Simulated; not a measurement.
# AlP (F-43m) under uniaxial strain along [001], part 3 of 3

Aim: how do the optical modes of AlP (F-43m) shift and split under this strain?

DFT PBE, scalar-relativistic, plane waves, PAW; PAW set soft_1.

So far, mean high-frequency dielectric constant: step 4 (zone-centre response at rest) 8.12; step 6 (strain 4 %) 8.20.

The database entry behind the starting cell differs from later determinations by our own check (0.1 to 0.3 % short, probably kX units), so it need not match the best structure at ambient conditions.

## 8. Zone-centre modes of the member: uniaxial strain of -4 % along [001]

The zone-centre modes follow for uniaxial strain of -4 % along [001], with the response to a field.

Input file input.yaml:

```yaml
crystal:
  lattice:
    - [0.0, 2.7916283425, 2.6434353958]
    - [2.7916283425, 0.0, 2.6434353958]
    - [2.7916283425, 2.7916283425, 0.0]
  atoms:
    - { symbol: Al, position: [0.0, 0.0, 0.0] }
    - { symbol: P, position: [0.75, 0.75, 0.75] }
kpoints:
  mp_grid: { grid: [12, 12, 12] }
hamiltonian:
  xc: pbe
  pseudopotentials: { kind: paw, paw: { folder: soft_1 } }
scf:
  occupations: { method: fixed }
output:
  eigenvalues: true
phonons:
  method: dfpt
  dielectric: true
  rigid_motions: translations
```

Run with:

```sh
dft run input.yaml --threads 4 --pin off --max-ram 10240MiB --backend cpu --events-out ev --progress --plain --runs-dir out
```

Numbers of over 12 decimals in the logs are rounded to 6 here.

The program printed:

```text
[...]
Crystal: 2 atoms, lattice volume = 41.202 Å³
Basis set: ecut = 420 eV, 821 PW (Γ), exchange–correlation on 54×54×54 points (8 copies of the dense FFT grid, shifted against one another)
Bands: 8, of which v1, the nominal top of the filled ones, is band 4 counted from 1 (3 counted from 0)
Symmetry: 8 space group operations
k-points: 868 of 1728 (irreducible under 1 space group operation, time reversal used)
[...]
optical modes at Γ + LO–TO along q̂ = [1.0000, 0.0000, 0.0000]:
      ω (cm⁻¹)  modes    IR ((D/Å)²/amu)
[...]
optical modes at Γ + LO–TO along q̂ = [0.0000, 1.0000, 0.0000]:
      ω (cm⁻¹)  modes    IR ((D/Å)²/amu)
[...]
434.20      1             8.5609
        492.24      1             8.5609
  optical modes at Γ + LO–TO along q̂ = [0.0000, 0.0000, 1.0000]:
      ω (cm⁻¹)  modes    IR ((D/Å)²/amu)
        434.20      2            17.1219
        477.55      1             7.1425
[key lines of the parts left out:]
SCF converged after 8 iterations
Free energy (F): -1294.428891 eV
Fermi energy:    5.076352 eV
```

Wall time 45 s (4 threads of Arm Neoverse V2, shared host); peak memory 1.1 GiB; 2.8 min of CPU time.

This step gave:

* sum-rule residual before enforcement: 3.85e-5 eV/Å²
* miss of the charge sum rule: 2.24e-4 e
* estimated error of the dielectric tensor: 0.02206
* estimated error of the Born charges: 0.007468 e
* highest optical mode at the zone centre (no LO-TO term): 434.2 cm⁻¹
* lowest optical zone-centre mode: 426.2 cm⁻¹
* mean high-frequency dielectric constant: 8.151
* largest Born charge (third of the trace): 2.246 e
* mean static dielectric constant: 10.40
* top of the zone-centre spectrum with the field: 492.2 cm⁻¹

Without the LO-TO term. Patterns of degenerate modes are one choice out of their space. Modes at Γ, with each element's share of the kinetic energy:

| mode | frequency (cm⁻¹) | symmetry | Al % | P % |
| --- | --- | --- | --- | --- |
| 1 | 0.0 | acoustic | 47 | 53 |
| 2 | 0.0 | acoustic | 47 | 53 |
| 3 | 0.0 | acoustic | 47 | 53 |
| 4 | 426.2 | B2 | 53 | 47 |
| 5 | 434.2 | E | 53 | 47 |
| 6 | 434.2 | E | 53 | 47 |

Transverse modes. Lines of the infrared spectrum (strongest = 100):

```csv
position (cm⁻¹),label,relative intensity
426,B2,42
434,E,100
```

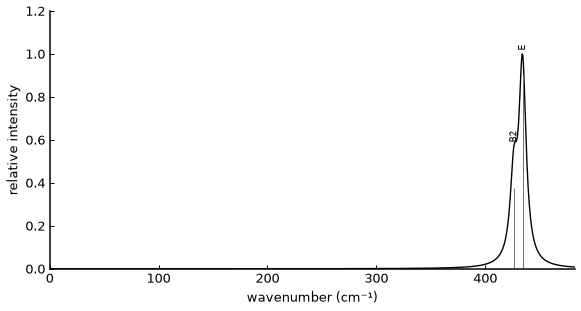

The infrared spectrum, broadened with Lorentzians of width 8 cm⁻¹; bars mark the lines.

Without the LO-TO term the lowest optical mode is real, 426 cm⁻¹, and the highest lies at 434.2 cm⁻¹.

## 9. The series together

The members are set side by side, also those not shown above.

Stress is positive in compression; energies are extrapolated to zero smearing, and E0 is that at rest; the axis is the direction of the strain; the edges not held and the atoms are relaxed in each cell. State of the crystal along the series:

| strain (%) | stress along the axis (GPa) | free strain along [100] (%) | free strain along [010] (%) | E - E0 (meV/atom) | gap on mesh (eV) | ε∞ along the axis | ε∞ across the axis, mean | ε0 along the axis | ε0 across the axis, mean | largest Born charge in size, a third of the trace (e) | top mode with the field, highest of q along x, y and z (cm⁻¹) |
| --- | --- | --- | --- | --- | --- | --- | --- | --- | --- | --- | --- |
| -4 | 3.085 | 1.382 | 1.382 | 8.485 | 1.273 | 7.968 | 8.242 | 10 | 10.59 | 2.246 | 492.2 |
| -3 | 2.379 | 1.024 | 1.024 | 4.836 | 1.36 | 7.994 | 8.201 | 10.08 | 10.52 | 2.244 | 490 |
| -2 | 1.63 | 0.6748 | 0.6748 | 2.177 | 1.449 | 8.028 | 8.167 | 10.16 | 10.46 | 2.243 | 487.6 |
| -1 | 0.8375 | 0.3336 | 0.3336 | 0.5522 | 1.539 | 8.069 | 8.14 | 10.27 | 10.42 | 2.243 | 485 |
| 0 | 0.005522 | 0 | 0 | 0 | 1.632 | 8.119 | 8.119 | 10.38 | 10.38 | 2.245 | 482.3 |
| 1 | -0.871 | -0.3202 | -0.3202 | 0.5597 | 1.595 | 8.177 | 8.105 | 10.52 | 10.36 | 2.247 | 482.6 |
| 2 | -1.781 | -0.6341 | -0.6341 | 2.267 | 1.559 | 8.243 | 8.097 | 10.67 | 10.35 | 2.252 | 482.8 |
| 3 | -2.727 | -0.9381 | -0.9381 | 5.153 | 1.523 | 8.316 | 8.095 | 10.83 | 10.34 | 2.257 | 482.5 |
| 4 | -3.704 | -1.232 | -1.232 | 9.249 | 1.487 | 8.398 | 8.099 | 11.01 | 10.35 | 2.263 | 481.9 |

Without the LO-TO term; optical modes are counted from below at rest and tracked from member to member by their patterns, and modes that stay within 0.3 cm⁻¹ of each other stand once; labels, where given, are those at rest; the edges not held and the atoms are relaxed in each cell. Optical modes along the series:

| strain (%) | optical mode 1 T2, doublet (cm⁻¹) | optical mode 2 T2, singlet (cm⁻¹) |
| --- | --- | --- |
| -4 | 434.2 | 426.2 |
| -3 | 432.6 | 426.8 |
| -2 | 430.7 | 427 |
| -1 | 428.7 | 426.9 |
| 0 | 426.5 | 426.5 |
| 1 | 424 | 425.6 |
| 2 | 421.4 | 424.4 |
| 3 | 418.6 | 422.8 |
| 4 | 415.7 | 420.9 |

Value and slope at zero strain of a cubic (a lower polynomial where under five rows exist) through the rows within 2 % of rest. Slopes at rest:

```
                      mode  frequency (cm⁻¹)  shift per percent of strain (cm⁻¹)  shift per GPa of compressive stress (cm⁻¹)
optical mode 1 T2, doublet             426.5                               -2.34                                        2.74
optical mode 2 T2, singlet             426.5                               -0.66                                        0.77
```

## 10. Summary of results

- members: 9
- highest optical mode at the zone centre (no LO-TO term), at rest: 426.5 cm⁻¹
- Young’s modulus along [001]: 85.5 GPa
- optical mode 1 T2, doublet, shift per percent: -2.34 cm⁻¹
- optical mode 2 T2, singlet, shift per percent: -0.66 cm⁻¹

In words: The stress changes by 0.85 GPa for each percent, a Young’s modulus of 85 GPa along [001]. For each percent the free edge responds with -0.33 %. The strain lowers the symmetry: the level at 426.5 cm⁻¹ splits, into 434.2 and 426.2 cm⁻¹ at -4 %. Within 2 % of rest optical mode 2 T2, singlet bends away from a straight line, so a single slope holds only near rest. The fastest shift in the table of slopes is -2.3 cm⁻¹ for each percent (optical mode 1 T2, doublet), or 2.7 cm⁻¹ for each GPa of compressive stress. For small strain, the measured shift of a line that Raman or infrared light can see, divided by its slope, estimates the stress, if the state of stress is of this kind. For infrared-active modes these slopes hold for the transverse lines; longitudinal ones carry the field and shift otherwise. These are harmonic frequencies at zero temperature: anharmonic shifts, linewidths and thermal expansion are left out. Only the zone centre was solved, so an instability at another wavevector cannot show here.

[Logs are printed without paths, hosts, clocks, repeated set-up lines and the standing remarks that a program may print on its own settings, such as how far it seeks lower states.]

[Hosts, paths, dates, database ids (printed as entryN), source tags and the programs' standing remarks are cut or masked in the printed files.]
